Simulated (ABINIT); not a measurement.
```yaml
crystal:
  lattice:
    - [2.52210, 0.00000, 0.00000]
    - [-1.26105, 2.18420, 0.00000]
    - [0.00000, 0.00000, 4.11860]
  atoms:
    - { symbol: C, position: [0.66667, 0.33333, 0.93750] }
    - { symbol: C, position: [0.33333, 0.66667, 0.43750] }
    - { symbol: C, position: [0.66667, 0.33333, 0.56250] }
    - { symbol: C, position: [0.33333, 0.66667, 0.06250] }
```

Space group P6₃/mmc; computed pressure about −4 GPa in this cell.

Computed with Kohn-Sham DFT of a periodic cell, PBEsol, JTH PAW PBE v2.0 (ABINIT).

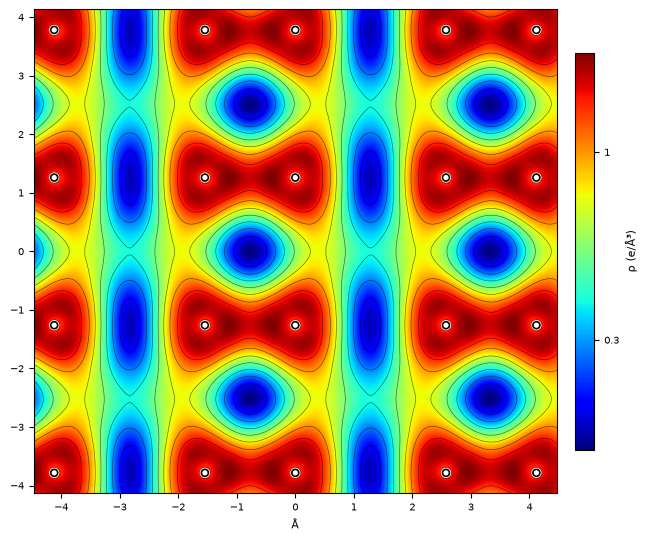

C. Valence pseudo-density on the (11̄0) plane of the conventional cell. Circles mark the nuclei in the plane (C).

In a PAW calculation such maps are meaningful between the atoms, not at the nuclei.

**Read the bonding off the picture.**

The section cuts through C sites. Atoms just off the plane (C, 0.7 Å away) can leave unmarked features too. C–C (1.54 Å): ρ is about 1.6 e/Å³ halfway. Between the atoms the lowest density in this plane is 0.15 e/Å³.

**Metal or insulator at this level of theory?**

It is gapped, with a Kohn–Sham gap of 3.3 eV on the k-point mesh, an upper bound to the gap of this method.

Run time: the PBEsol single point behind this (4 atoms in its input) took 13 s of wall time on one thread of Arm Neoverse V2. Launch command: `abinit run.abi > log 2>&1`. The host was shared, so the time is rough.
